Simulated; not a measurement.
# YOs₂ seen along its three axes

YOs₂ in the hexagonal space group P6₃/mmc; a = 5.237 Å and c = 8.709 Å. Cell and atoms were relaxed with LDA.

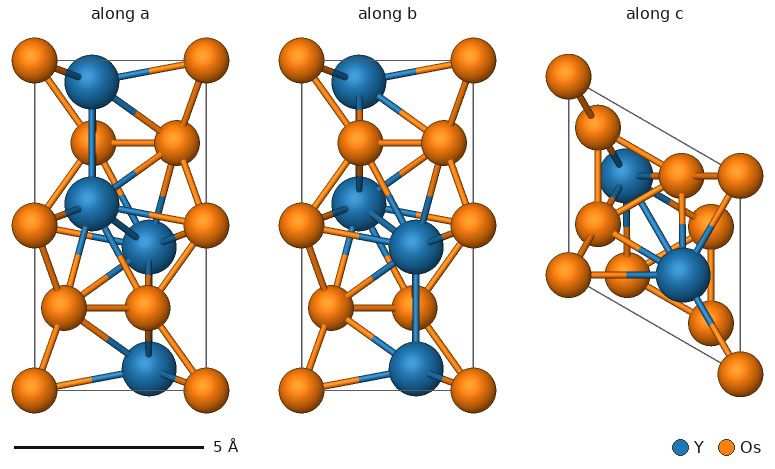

Down c the outline of the cell is a rhombus with angles of 60° and 120°, 5.24 Å on a side. The other two views show the cell's height c = 8.71 Å.

Atoms that lie behind one another merge in such a view: the 22 balls drawn show at 14 places down a, 14 places down b and 12 places down c.

Measured cost: 5.8 min on 4 threads of Intel Xeon at 2.50GHz (Skylake/Cascade Lake), shared host (cell relaxation, LDA, YOs2, 12 atoms, k-mesh 12×12×6, cutoff 420 eV).
